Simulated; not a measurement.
# AlN (F-43m): V_N, q = +2

Wanted: the geometry of V_N at charge +2 in AlN (F-43m), and the states that it brings. We take a cell of 54 host atoms with 1 N taken out.

Calculated with an electronic-structure code; plane-wave PAW DFT, r2SCAN; relaxation and single points of a defect supercell at fixed charge in a uniform background.

## Step 1: Set-up

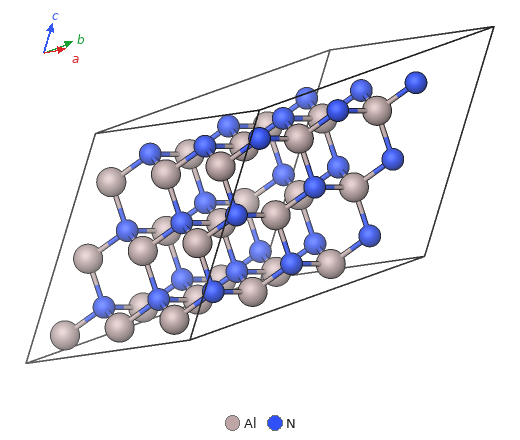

The starting structure, seen from a free direction (aluminium light grey, nitrogen blue).

The cell holds 53 atoms: 27 Al and 26 N. Cell: a = 8.991 Å, b = 8.991 Å, c = 8.991 Å, α = 60.0°, β = 60.0°, γ = 60.0°. It derives from AlN (space group F-43m). Nearest the centre at fractional (0.417, 0.417, 0.417): Al32 at 1.84 Å, Al28 at 1.84 Å, Al27 at 1.84 Å, Al44 at 1.84 Å, N24 at 3.00 Å, N16 at 3.00 Å, N10 at 3.00 Å, N12 at 3.00 Å. The cell carries charge +2.

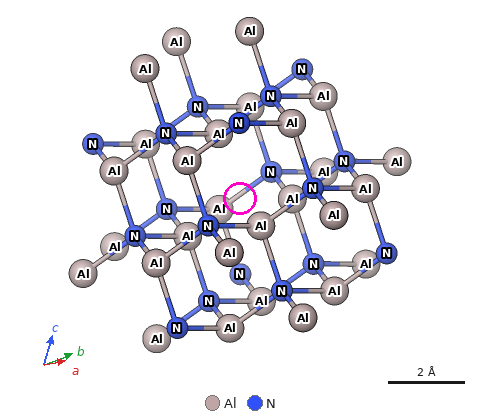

The atoms within 5 Å of the centre. A ring marks the centre wherever it is empty.

Coordinates:

```xyz
53
Lattice="0.0000 6.3576 6.3576 6.3576 0.0000 6.3576 6.3576 6.3576 0.0000" Properties=species:S:1:pos:R:3 pbc="T T T"
Al    0.0000    0.0000    0.0000
N     1.0596    1.0596    1.0596
Al    2.1192    2.1192    0.0000
N     3.1788    3.1788    1.0596
Al    4.2384    4.2384    0.0000
N     5.2980    5.2980    1.0596
Al    2.1192    0.0000    2.1192
N     3.1788    1.0596    3.1788
Al    4.2384    2.1192    2.1192
N     5.2980    3.1788    3.1788
Al    6.3576    4.2384    2.1192
N     7.4172    5.2980    3.1788
Al    4.2384    0.0000    4.2384
N     5.2980    1.0596    5.2980
Al    6.3576    2.1192    4.2384
N     7.4172    3.1788    5.2980
Al    8.4768    4.2384    4.2384
N     9.5363    5.2980    5.2980
Al    0.0000    2.1192    2.1192
N     1.0596    3.1788    3.1788
Al    2.1192    4.2384    2.1192
N     3.1788    5.2980    3.1788
Al    4.2384    6.3576    2.1192
N     5.2980    7.4172    3.1788
Al    2.1192    2.1192    4.2384
N     3.1788    3.1788    5.2980
Al    4.2384    4.2384    4.2384
Al    6.3576    6.3576    4.2384
N     7.4172    7.4172    5.2980
Al    4.2384    2.1192    6.3576
N     5.2980    3.1788    7.4172
Al    6.3576    4.2384    6.3576
N     7.4172    5.2980    7.4172
Al    8.4768    6.3576    6.3576
N     9.5363    7.4172    7.4172
Al    0.0000    4.2384    4.2384
N     1.0596    5.2980    5.2980
Al    2.1192    6.3576    4.2384
N     3.1788    7.4172    5.2980
Al    4.2384    8.4768    4.2384
N     5.2980    9.5363    5.2980
Al    2.1192    4.2384    6.3576
N     3.1788    5.2980    7.4172
Al    4.2384    6.3576    6.3576
N     5.2980    7.4172    7.4172
Al    6.3576    8.4768    6.3576
N     7.4172    9.5363    7.4172
Al    4.2384    4.2384    8.4768
N     5.2980    5.2980    9.5363
Al    6.3576    6.3576    8.4768
N     7.4172    7.4172    9.5363
Al    8.4768    8.4768    8.4768
N     9.5363    9.5363    9.5363
```

Screening for the image-charge correction: ε∞ = 4.64, ε0 = 8.51, computed on the host (DFPT, PBEsol, on the r2SCAN cell), and a cell off the functional's own equilibrium shifts the ionic part.

The relaxed host is scaled by −3.0 % along all axes; the dielectric constants are those of the unstrained host.

The cell's shortest repeat is 9.0 Å.

The run is spin-polarised, with the moment locked to 1 μB.

## Step 2: Relaxation, r2SCAN

Random displacements of about 0.05 Å break the site symmetry at the start, so that the relaxation can reach a distorted minimum if there is one. Forces are taken at one point at (¼, ¼, ¼). The cell holds 2 electrons fewer than the neutral one, with a uniform background that keeps it neutral on the whole. The electron count is odd, so at least one spin is unpaired; this run locks the moment at 1 μB.

File qp2_M1.relax/input.yaml:

```yaml
crystal:
  lattice:
    - [0.0, 2.11918806, 2.11918806]
    - [2.11918806, 0.0, 2.11918806]
    - [2.11918806, 2.11918806, 0.0]
  atoms:
    - { symbol: Al, position: [0.0, 0.0, 0.0] }
    - { symbol: "N", position: [0.25, 0.25, 0.25] }
  supercell: [3, 3, 3]
  defects: [{ vacancy: 27 }]
total_charge: 2
basis:
  ecutwfc: 500
  xc_grid: 2
hamiltonian:
  xc: r2scan
  pseudopotentials: { kind: paw, paw: { folder: soft_1 } }
kpoints:
  mp_grid: { grid: [1, 1, 1], shift: [0.25, 0.25, 0.25] }
magnetization:
  spin_polarized: true
  initial_magnetization: 1
  spin_locking: { lock_magnetization: hard }
scf:
  occupations: { method: fixed }
  max_iter: 100
output:
  forces: true
  charged_corrections: { epsilon: 4.64, static_epsilon: 8.51 }
relax:
  f_tol: 0.02
  max_steps: 80
  random_displacement: { amplitude: 0.05, seed: 7205 }
checkpoint:
  write: "../qp2_M1.relax.run"
  compress: false
  write_wavefunctions: true
  write_every: 100000
```

On the command line:

```bash
$ dft run input.yaml --threads 4 --pin off --max-ram 7536MiB --backend cpu --events-out ev --progress --plain --runs-dir out
```

Numbers of over 12 decimals in the logs are rounded to 6 here.

Output:

```text
[... repeated set-up lines and file paths are left out, and long positions are rounded to six places ...]
Warning: This run holds its total moment fixed (magnetization.spin_locking.lock_magnetization: hard) and mixes its density by anderson or broyden (scf.mixing.algorithm, typed or taken by auto). [...]
Engine: dft, aarch64-unknown-linux-gnu
Pseudopotentials: kind: paw
Pseudopotential: Al, paw, valence charge 3, recommended cutoff 500 eV (meta_gga), soft_1/Al.paw
Pseudopotential: N, paw, valence charge 5, recommended cutoff 500 eV (meta_gga), soft_1/N.paw
Functional definition: r2SCAN
  parameter k0 = 0.174
  parameter k1 = 0.065
  parameter a1 = 4.9479
  exchange = r2scan_x(k0 = k0, k1 = k1, a1 = a1)
  correlation = r2scan_c
Crystal: 53 atoms, lattice volume = 513.928 Å³
Basis set: ecut = 500 eV, 13107 PW (Γ), exchange–correlation on 144×144×144 points (8 copies of the dense FFT grid, shifted against one another)
Bands: 158, of which v1, the nominal top of the filled ones, is band 105 counted from 1 (104 counted from 0)
Symmetry: 1 space group operations
k-points: 1
Non-local potential: Al, projectors of the file, l = 0: 2, l = 1: 2, l = 2: 1
Non-local potential: N, projectors of the file, l = 0: 2, l = 1: 2, l = 2: 1
PAW form: soft (Blöchl's): semilocal exchange-correlation on the pseudo side does not see the compensation charge
PAW frozen core: Al, regenerated for the run's functional (the file was generated under x = pbe(κ = 0.804, μ = 0.219515), c = pbe(β = 0.066725))
PAW frozen core: N, regenerated for the run's functional (the file was generated under x = pbe(κ = 0.804, μ = 0.219515), c = pbe(β = 0.066725))
PAW one-centre angular grid: Al, 302 points (default); XC on 160 Gauss nodes
PAW one-centre angular grid: N, 302 points (default); XC on 160 Gauss nodes
Initial density: superposition of atomic densities (chi_scale 0.1, normalization cell, long waves kept (reshape's long-wave potential 0.18 eV rms))
Starting moments: Σ|m| = 1 μB on 53 of 53 sites
Initial wavefunctions: pseudopotential atomic-orbital guess
Functional: x = r2scan, c = r2scan; τ floored in thin density (d = 2e-4 eV/Å³)
SCF iter   1: F=—  HF=-24728.900281 eV  |F-HF|=—  |Δ(HF+E_count)|=         —  Δρ=8.14e-2 (↑8.00e-2 ↓8.14e-2)  dr2=1.64e2  dr2_τ=4.53e0  dr2_m=6.93e-2  M=1.000 μB ∫|m|=1.009 μB  β_m=1.20  ethr=3.10e-3  ⟨swp⟩=4.0  Hψ=1024  notcnv=0  defer=100
preconditioner: auto → Resta (q_TF=auto, 2.348 Å⁻¹)  ε∞=3.2  [insulator: Δε(μ)=2.419 eV  Ē_g=15.999 eV  n_scr=112 (ndim 8)  ℏωp=23.7 eV  f_vac=0.000  ε∞_Penn≈3.2]
spin=Collinear: Resta preconditioning applied to the charge; magnetization (m = ρ↑ − ρ↓) channel mixes plain (no charge-response kernel on spin).
SCF iter   2: F=—  HF=-24695.265267 eV  |F-HF|=—  |Δ(HF+E_count)|=    3.36e1  Δρ=4.11e-2 (↑4.11e-2 ↓4.07e-2)  dr2=4.43e1  dr2_τ=3.62e-1  dr2_m=1.69e-3  M=1.000 μB ∫|m|=1.061 μB  β_m=1.20  ethr=3.10e-3  ⟨swp⟩=3.0  Hψ=559  notcnv=0  defer=102  κ⁻¹=1.0e0(r=1)
SCF iter   3: F=—  HF=-24688.252839 eV  |F-HF|=—  |Δ(HF+E_count)|=    7.01e0  Δρ=2.05e-2 (↑1.89e-2 ↓2.05e-2)  dr2=4.98e0  dr2_τ=6.03e-2  dr2_m=1.12e-1  M=1.000 μB ∫|m|=1.212 μB  β_m=1.20  ethr=3.10e-3  ⟨swp⟩=3.0  Hψ=506  notcnv=0  defer=100  κ⁻¹=7.8e-2(r=2)
SCF iter   4: F=—  HF=-24689.025496 eV  |F-HF|=—  |Δ(HF+E_count)|=   7.73e-1  Δρ=1.45e-2 (↑1.42e-2 ↓1.45e-2)  dr2=2.69e0  dr2_τ=3.08e-2  dr2_m=2.38e-3  M=1.000 μB ∫|m|=1.201 μB  β_m=1.20  ethr=2.38e-3  ⟨swp⟩=2.0  Hψ=417  notcnv=0  defer=100  κ⁻¹=6.7e-3(r=3)
SCF iter   5: F=—  HF=-24689.234382 eV  |F-HF|=—  |Δ(HF+E_count)|=   2.09e-1  Δρ=6.47e-3 (↑4.81e-3 ↓6.47e-3)  dr2=5.58e-1  dr2_τ=6.35e-3  dr2_m=2.20e-2  M=1.000 μB ∫|m|=1.274 μB  β_m=1.20  ethr=1.29e-3  ⟨swp⟩=2.5  Hψ=384  notcnv=0  defer=100  κ⁻¹=1.5e-3(r=4)
SCF iter   6: F=—  HF=-24689.241519 eV  |F-HF|=—  |Δ(HF+E_count)|=   7.14e-3  Δρ=3.28e-3 (↑3.28e-3 ↓2.97e-3)  dr2=1.43e-1  dr2_τ=2.37e-3  dr2_m=2.56e-3  M=1.000 μB ∫|m|=1.183 μB  β_m=1.20  ethr=2.67e-4  ⟨swp⟩=2.0  Hψ=344  notcnv=0  defer=102  κ⁻¹=1.4e-3(r=5)
SCF iter   7: F=—  HF=-24689.278153 eV  |F-HF|=—  |Δ(HF+E_count)|=   3.66e-2  Δρ=3.12e-3 (↑1.16e-3 ↓3.12e-3)  dr2=1.02e-1  dr2_τ=1.74e-3  dr2_m=1.09e-2  M=1.000 μB ∫|m|=1.169 μB  β_m=1.20  ethr=6.85e-5  ⟨swp⟩=3.0  Hψ=410  notcnv=0  defer=102  κ⁻¹=2.5e-4(r=6)
SCF iter   8: F=—  HF=-24689.275172 eV  |F-HF|=—  |Δ(HF+E_count)|=   2.98e-3  Δρ=8.97e-4 (↑8.56e-4 ↓8.97e-4)  dr2=1.49e-2  dr2_τ=1.58e-4  dr2_m=3.66e-4  M=1.000 μB ∫|m|=1.162 μB  β_m=1.20  ethr=4.87e-5  ⟨swp⟩=2.0  Hψ=307  notcnv=0  defer=103  κ⁻¹=1.0e-4(r=7)
SCF iter   9: F=—  HF=-24689.276672 eV  |F-HF|=—  |Δ(HF+E_count)|=   1.50e-3  Δρ=5.41e-4 (↑4.29e-4 ↓5.41e-4)  dr2=3.72e-3  dr2_τ=5.22e-5  dr2_m=1.68e-4  M=1.000 μB ∫|m|=1.158 μB  β_m=1.20  ethr=7.13e-6  ⟨swp⟩=2.0  Hψ=383  notcnv=0  defer=103  κ⁻¹=1.9e-5(r=8)
SCF iter  10: F=—  HF=-24689.277449 eV  |F-HF|=—  |Δ(HF+E_count)|=   7.78e-4  Δρ=2.84e-4 (↑2.72e-4 ↓2.84e-4)  dr2=1.08e-3  dr2_τ=1.29e-5  dr2_m=5.62e-6  M=1.000 μB ∫|m|=1.157 μB  β_m=1.20  ethr=1.78e-6  ⟨swp⟩=2.0  Hψ=401  notcnv=0  defer=103  κ⁻¹=1.5e-5(r=8)
SCF iter  11: F=—  HF=-24689.277692 eV  |F-HF|=—  |Δ(HF+E_count)|=   2.42e-4  Δρ=1.41e-4 (↑1.13e-4 ↓1.41e-4)  dr2=2.13e-4  dr2_τ=3.09e-6  dr2_m=1.03e-5  M=1.000 μB ∫|m|=1.157 μB  β_m=1.20  ethr=5.17e-7  ⟨swp⟩=2.0  Hψ=383  notcnv=0  defer=103  κ⁻¹=4.2e-5(r=8)
SCF iter  12: F=—  HF=-24689.277737 eV  |F-HF|=—  |Δ(HF+E_count)|=   4.55e-5  Δρ=7.91e-5 (↑7.06e-5 ↓7.91e-5)  dr2=8.44e-5  dr2_τ=8.28e-7  dr2_m=1.69e-6  M=1.000 μB ∫|m|=1.157 μB  β_m=1.20  ethr=1.02e-7  ⟨swp⟩=2.0  Hψ=328  notcnv=0  defer=103  κ⁻¹=1.5e-5(r=8)
SCF iter  13: F=—  HF=-24689.277759 eV  |F-HF|=—  |Δ(HF+E_count)|=   2.15e-5  Δρ=4.06e-5 (↑2.32e-5 ↓4.06e-5)  dr2=1.43e-5  dr2_τ=3.07e-7  dr2_m=2.04e-6  M=1.000 μB ∫|m|=1.157 μB  β_m=1.20  ethr=4.04e-8  ⟨swp⟩=2.0  Hψ=378  notcnv=0  defer=103  κ⁻¹=1.5e-5(r=8)
SCF iter  14: F=—  HF=-24689.277761 eV  |F-HF|=—  |Δ(HF+E_count)|=   2.77e-6  Δρ=4.04e-5 (↑1.52e-5 ↓4.04e-5)  dr2=1.15e-5  dr2_τ=1.53e-7  dr2_m=1.41e-6  M=1.000 μB ∫|m|=1.157 μB  β_m=1.20  ethr=4.78e-9  ⟨swp⟩=3.0  Hψ=713  notcnv=0  κ⁻¹=7.8e-6(r=8)
SCF iter  15: F=—  HF=-24689.277762 eV  |F-HF|=—  |Δ(HF+E_count)|=   7.68e-7  Δρ=3.70e-5 (↑1.50e-5 ↓3.70e-5)  dr2=9.35e-6  dr2_τ=1.03e-7  dr2_m=9.01e-7  M=1.000 μB ∫|m|=1.157 μB  β_m=1.20  ethr=4.78e-9  ⟨swp⟩=3.0  Hψ=641  notcnv=0  κ⁻¹=3.3e-6(r=8)
SCF iter  16: F=—  HF=-24689.277763 eV  |F-HF|=—  |Δ(HF+E_count)|=   6.51e-7  Δρ=1.82e-5 (↑1.28e-5 ↓1.82e-5)  dr2=2.85e-6  dr2_τ=3.27e-8  dr2_m=1.16e-7  M=1.000 μB ∫|m|=1.157 μB  β_m=1.20  ethr=4.47e-9  ⟨swp⟩=3.0  Hψ=713  notcnv=0  κ⁻¹=1.1e-5(r=8)
[...]
SCF iter   1: F=—  HF=-24691.320879 eV  |F-HF|=—  |Δ(HF+E_count)|=         —  Δρ=8.56e-5 (↑8.40e-5 ↓8.56e-5)  dr2=1.52e-4  dr2_τ=7.86e-5  dr2_m=9.25e-8  M=1.000 μB ∫|m|=1.089 μB  β_m=1.20  ethr=7.73e-7  ⟨swp⟩=4.0  Hψ=624  notcnv=0  defer=102
SCF iter   2: F=—  HF=-24691.320870 eV  |F-HF|=—  |Δ(HF+E_count)|=   8.93e-6  Δρ=6.08e-5 (↑6.07e-5 ↓6.08e-5)  dr2=7.92e-5  dr2_τ=1.26e-7  dr2_m=4.49e-9  M=1.000 μB ∫|m|=1.089 μB  β_m=1.20  ethr=7.29e-8  ⟨swp⟩=1.0  Hψ=332  notcnv=0  defer=94  κ⁻¹=1.0e0(r=1)
SCF iter   3: F=—  HF=-24691.321133 eV  |F-HF|=—  |Δ(HF+E_count)|=   2.63e-4  Δρ=2.14e-5 (↑2.14e-5 ↓2.14e-5)  dr2=9.42e-6  dr2_τ=3.79e-8  dr2_m=1.82e-9  M=1.000 μB ∫|m|=1.089 μB  β_m=1.20  ethr=3.79e-8  ⟨swp⟩=3.0  Hψ=427  notcnv=0  defer=94  κ⁻¹=2.9e-1(r=2)
SCF iter   4: F=—  HF=-24691.321131 eV  |F-HF|=—  |Δ(HF+E_count)|=   2.11e-6  Δρ=9.81e-6 (↑9.78e-6 ↓9.81e-6)  dr2=9.37e-7  dr2_τ=9.88e-9  dr2_m=5.58e-10  M=1.000 μB ∫|m|=1.089 μB  β_m=1.20  ethr=4.51e-9  ⟨swp⟩=2.0  Hψ=403  notcnv=0  defer=94  κ⁻¹=1.3e-3(r=3)
SCF iter   5: F=—  HF=-24691.321131 eV  |F-HF|=—  |Δ(HF+E_count)|=   2.23e-7  Δρ=2.91e-6 (↑2.85e-6 ↓2.91e-6)  dr2=8.92e-8  dr2_τ=1.44e-9  dr2_m=8.33e-10  M=1.000 μB ∫|m|=1.089 μB  β_m=1.20  ethr=4.78e-11  ⟨swp⟩=2.0  Hψ=888  notcnv=0  κ⁻¹=2.3e-4(r=4)
SCF iter   6: F=—  HF=-24691.321131 eV  |F-HF|=—  |Δ(HF+E_count)|=   2.02e-8  Δρ=9.24e-7 (↑9.24e-7 ↓9.18e-7)  dr2=1.07e-8  dr2_τ=1.18e-10  dr2_m=2.92e-10  M=1.000 μB ∫|m|=1.089 μB  β_m=1.20  ethr=4.27e-11  ⟨swp⟩=3.0  Hψ=666  notcnv=0  κ⁻¹=7.7e-5(r=5)
SCF iter   7: F=-24691.321131 eV  HF=-24691.321131 eV  |F-HF|=2.47e-9  |Δ(HF+E_count)|=   7.87e-9  Δρ=4.52e-7 (↑4.44e-7 ↓4.52e-7)  dr2=2.25e-9  dr2_τ=3.04e-11  dr2_m=1.58e-11  M=1.000 μB ∫|m|=1.089 μB  ethr=5.14e-12  ⟨swp⟩=2.0  Hψ=533  notcnv=0
SCF 12 converged in 7 iterations: F = -24691.321131 eV  dr2 = 2.25e-9
relax step  12: F+E_penalty+E_count = -24691.32113103 eV  Δ(F+E_penalty+E_count) = -4.266e-4 eV  max|allowed force component| = 3.040e-3 eV/Å  Δτ_max = 0.0011 Å  (7 SCF iters, accepted)
NSCF: frozen V_eff on 1 k-points
the band table was solved once a step of the walk had ended and its energy, with any forces and stress, was formed, with the checks that follow a solve (1872 applications of the Hamiltonian). They found nothing against the state; [...]
iter 1 solved again at ethr=1.08e-12 eV; its pass at ethr=3.10e-3 eV (dr2=2.25e-9 eV) is discarded
SCF iter   1: F=—  HF=-24691.321131 eV  |F-HF|=—  |Δ(HF+E_count)|=         —  Δρ=4.51e-7 (↑4.44e-7 ↓4.51e-7)  dr2=2.23e-9  dr2_τ=3.03e-11  dr2_m=1.55e-11  M=1.000 μB ∫|m|=1.089 μB  β_m=1.20  ethr=1.08e-12  ⟨swp⟩=3.0  Hψ=1090  notcnv=0
SCF iter   2: F=-24691.321131 eV  HF=-24691.321131 eV  |F-HF|=1.35e-9  |Δ(HF+E_count)|=   1.33e-9  Δρ=3.34e-7 (↑3.33e-7 ↓3.34e-7)  dr2=1.32e-9  dr2_τ=1.55e-11  dr2_m=5.91e-13  M=1.000 μB ∫|m|=1.089 μB  ethr=1.07e-12  ⟨swp⟩=2.0  Hψ=458  notcnv=0
SCF 13 converged in 2 iterations: F = -24691.321131 eV  dr2 = 1.32e-9
NSCF: frozen V_eff on 1 k-points
the band table was solved once a step of the walk had ended and its energy, with any forces and stress, was formed, with the checks that follow a solve (1252 applications of the Hamiltonian). They found nothing against the state; [...]
SCF converged after 2 iterations
Stability not checked: this state was not tested for a lower state beside it, because the mixer in use, unlike msr1, does not test its closes by its own steps (another_mixer; see scf.mixing.algorithm and scf.lower_state_search)
Magnetization: 1.0000 μB (105.0000 up, 104.0000 down)
Absolute magnetization: 1.0927 μB (∫|ρ↑−ρ↓|, with the PAW one-centre terms)
Spin contamination: 0.0043 ħ² per cell (⟨S²⟩ above its minimum at these occupations)
Per-site moments (μB) at R_I (Å): [(3.974846535575411e-5, 0.755601), (0.00157235, 0.755158), (0.00204395, 0.755201), [... 50 left out ...]
Free energy (F): -24691.321131 eV
Harris-Foulkes:  -24691.321131 eV  (|F-HF|=1.35e-9)
Internal energy: -24691.321131 eV  (E = F + TS)
E sigma→0 (E₀):  -24691.321131 eV
Fermi energy:    7.573978 (↑ 7.568205, ↓ 7.573978) eV
--- Per-component energies (eV) ---
  E_band       = 448.807827
  E_kinetic    = 4210.848372
  E_local      = -5561.322600  (includes V_loc(G=0)·N_el)
  E_nonlocal   = 1162.496739
  E_hartree    = 2122.442005
  E_xc         = -2551.145316
  E_vxc        = -3110.227488  (∫ρ·V_xc dr)
  E_paw        = -16221.469908  (= ΣΔE_a)
  E_vpaw       = -661.857863  (= ΣTr[D̂ρ^β])
  E_aug_tail   = -0.000076  (compensation charges beyond the density's cutoff)
  E_vtau       = 163.986694  (kinetic-family band-sum trace: ∫τ·v_τ [+ j·A + Jᵃ·Aᵃ] dr)
  E_ewald      = -7850.778743
  E_core_change = -2.391603  (= ΣΔE_core)
  E_smearing   = -0.000000  (= −TS)
  E_closure    = 0.000000  (closes the sum)
  E_deformation_potential = 37.260454  (in the stress; not in F)
  Σ components = -24691.321131   (vs F -24691.321131, Δ=0.00e0)
--- Forces (eV/Å), atoms counted from 1 ---
  atom   1  Al     0.00118503     0.00101789     0.00178072
  atom   2  N     -0.00039852    -0.00079859    -0.00259688
  [... 7 atoms left out ...]
  atom  10  N      0.00091778    -0.00027513    -0.00106278
  [... 11 atoms left out ...]
  atom  22  N     -0.00072312     0.00128977    -0.00185101
  [... 3 atoms left out ...]
  atom  26  N     -0.00019423     0.00099621    -0.00017070
  atom  27  Al     0.00010744     0.00172975     0.00027649
  atom  28  Al     0.00079614    -0.00100035     0.00283562
  [... 2 atoms left out ...]
  atom  31  N     -0.00026231    -0.00033095     0.00081602
  atom  32  Al     0.00142569     0.00120265    -0.00193987
  [... 6 atoms left out ...]
  atom  39  N      0.00065766     0.00135705    -0.00091897
  [... 3 atoms left out ...]
  atom  43  N      0.00026794     0.00089707    -0.00165258
  atom  44  Al    -0.00076790     0.00033985    -0.00098852
  [... 9 atoms left out ...]
  max |Σ_I F_I| component: 1.31e-2 eV/Å
--- Charged-cell corrections in eV (Makov–Payne, q = +2.000 e, ε = 8.510) ---
  F (periodic)     = -24691.321131  (uncorrected; the corrections below are reported, never added to it)
  E_corr1          = +1.220275  (monopole, q²α_M/2εL)
  F Makov-Payne    = -24690.100856  (F + E_corr1; no measured alignment; for a localised charge, not one spread in a band: unchecked)
  no potential alignment in this run, which stands beside a crystal: run the host's input off dft write-host-input, and read the two finished runs by dft place-levels (neither reads a slab, a wire or a sheet, whose cell leaves a vacuum)
--- Band table (eV) ---
  k-point 0 ↑: bands = ["-8.5470", "-7.7582", "-7.3801", "-7.3801", [... 150 left out ...] "19.5128", "19.5130", "19.9489", "19.9493"]
  k-point 0 ↓: bands = ["-8.5281", "-7.7370", "-7.3556", "-7.3555", [... 150 left out ...] "19.5048", "19.5050", "19.9905", "19.9910"]
--- Relaxed structure (12 steps of the walk, 9 accepted, 0 SCFs on fresh bases) ---
  F+E_penalty+E_count = -24691.32113103 eV   max|allowed force component| = 3.040e-3 eV/Å
  atoms:
    - { symbol: Al, position: [-0.000321, -0.000276, -0.001459] }
    - { symbol: N, position: [0.083580, 0.083625, 0.082428] }
    [... 7 atoms left out ...]
    - { symbol: N, position: [0.083794, 0.417972, 0.416746] }
    [... 11 atoms left out ...]
    - { symbol: N, position: [0.417913, 0.083873, 0.416739] }
    [... 3 atoms left out ...]
    - { symbol: N, position: [0.417914, 0.417984, 0.082598] }
    - { symbol: Al, position: [0.326187, 0.326270, 0.324998] }
    - { symbol: Al, position: [0.326301, 0.326369, 0.686799] }
    [... 2 atoms left out ...]
    - { symbol: N, position: [0.418051, 0.748079, 0.082243] }
    - { symbol: Al, position: [0.326340, 0.687979, 0.325133] }
    [... 6 atoms left out ...]
    - { symbol: N, position: [0.748020, 0.083505, 0.416870] }
    [... 3 atoms left out ...]
    - { symbol: N, position: [0.748022, 0.418116, 0.082240] }
    - { symbol: Al, position: [0.687910, 0.326410, 0.325146] }
    [... 9 atoms left out ...]
```

The job ended after 3.8 min (4 threads of Arm Neoverse V2, shared host; peak memory 1.7 GiB).

(Continued in part 2 of 2.)

[Logs are printed without paths, hosts, clocks, repeated set-up lines and the standing remarks that a program may print on its own settings, such as how far it seeks lower states.]

[Hosts, paths, dates, database ids (printed as entryN), source tags and the programs' standing remarks are cut or masked in the printed files.]

[A defect's name tells the site on which it was built; relaxed atoms can leave that site.]

[For some hosts the program warned that the k-mesh of the response run may be too coarse for force constants and the static dielectric constant; such warnings are not shown here.]
